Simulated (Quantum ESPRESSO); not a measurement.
# The crystal structure of Cs₂AgF₄

Cs₂AgF₄ (space group I4/mmm, No. 139), a = 4.438 Å and c = 14.558 Å. Cell and atoms were relaxed with vdW-DF in Quantum ESPRESSO.

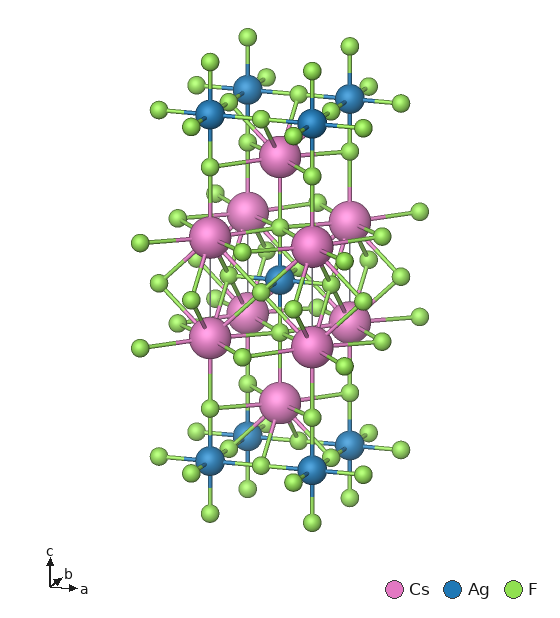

Atoms beyond the cell are drawn where they complete the neighbours of those inside.

Each Cs has nine F neighbours, one at 2.96 Å and eight at 3.06–3.14 Å. Around each Ag lie six F, at the corners of an octahedron, 2.21–2.22 Å away. The AgF₆ octahedra share corners with one another. The bonds link all atoms into one three-dimensional net.

The conventional cell holds 2 formula units in 286.8 Å³, which makes a density of 5.21 g/cm³.

Cost of the run (Quantum ESPRESSO's pw.x, cell relaxation, vdW-DF-cx, Cs2AgF4, 7 atoms, k-mesh 8×8×8, cutoff 612.3 eV): 14 min of wall time on 8 MPI ranks of Arm Neoverse V2, shared host.

[This study's Quantum ESPRESSO runs used version 7.5.]
